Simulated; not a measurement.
A periodic structure is given below.

```
CELL_PARAMETERS angstrom
3.33198 0.00000 0.00000
0.00000 10.00194 0.00000
0.00000 0.00000 3.74745
ATOMIC_POSITIONS crystal
Hf 0.50000 0.65116 0.75000
Hf 0.00000 0.84884 0.25000
Be 0.50000 0.93851 0.75000
Be 0.00000 0.56149 0.25000
Hf 0.00000 0.15116 0.75000
Hf 0.50000 0.34884 0.25000
Be 0.00000 0.43851 0.75000
Be 0.50000 0.06149 0.25000
```

Summarise the structure in words.

Composition: HfBe. It belongs to space group Cmcm (No. 63) and has a base-centred orthorhombic lattice. With Z = 4, the cell contains 4 Hf, 4 Be. About every Hf there are seven Be at 2.66 to 2.87 Å. Each Be atom has seven Hf and two Be (2.66 to 2.87 Å to Hf, 2.24 Å to Be) around it. Not all metal-metal contacts are counted. The bonds build a three-dimensional framework.

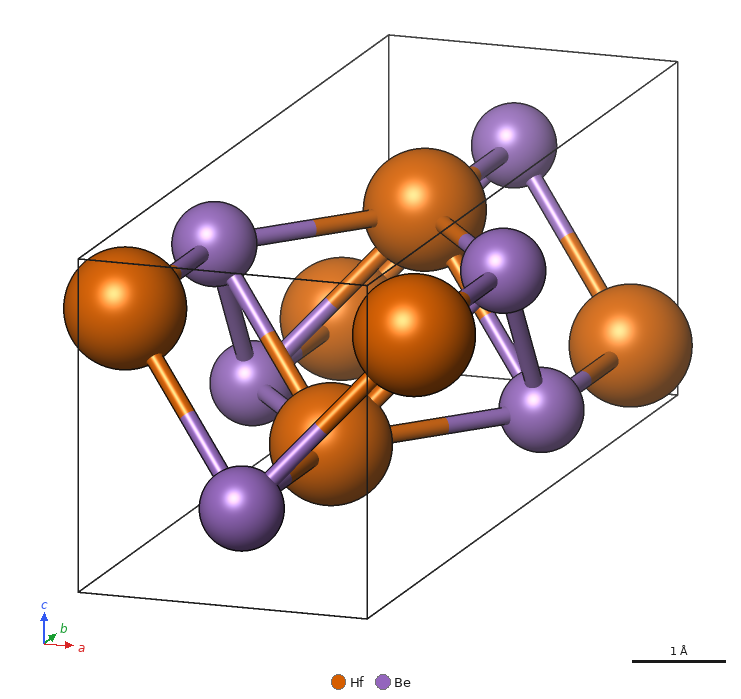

The figure gives a ball-and-stick picture of the atoms, viewed slightly off an axis. The outline marks the conventional unit cell. Colours: hafnium orange, beryllium purple.

Starting structure: a structure listed in the Materials Project. Earlier steps of the study may have refined or changed the cell and positions. It was set up as input for a calculation with the program.

Time and hardware: the HSE06 single point behind this (4 atoms in its input) was stopped at its time limit after 29 min of wall time on 2 threads of Arm Neoverse V1. Launch command: `dft run input.yaml --threads 2 --pin off --max-ram 5120MiB --backend cpu --events-out ev --progress --plain --runs-dir out`. The host was shared, and the program was a development build.
